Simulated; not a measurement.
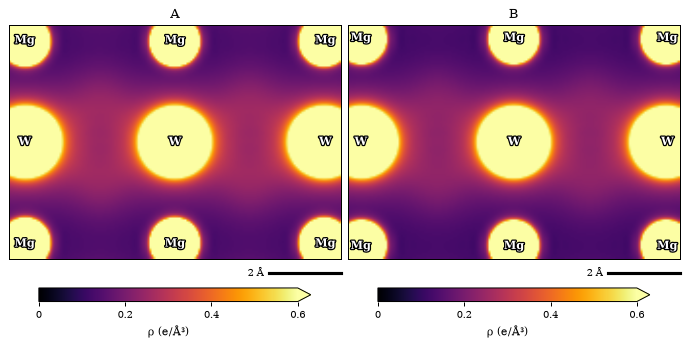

MgW. The valence pseudo-density of two cells that differ in size and shape, on the (11̄0) plane of each (indices in the axes of the calculation cell), at one length scale and on one colour scale: B has 17.1 Å³ an atom and A 16.1.

Space group Cmmm.

The calculation used DFT PBE, scalar-relativistic, plane waves, PAW.

Q: What changes from the larger cell to the smaller?

A: From the larger cell to the smaller, the shortest Mg–W contact goes from 2.91 to 2.84 Å, and the density at its midpoint from 0.21 to 0.23 e/Å³; the pressure goes from 0.0 to 10 GPa.

Run times: of two timed runs behind this, the shorter took 2.2 min of wall time and the longer 7.5 min, on one thread of Arm Neoverse V1 or Intel Xeon at 2.5 GHz (Skylake/Cascade Lake). Shared hosts; development build.
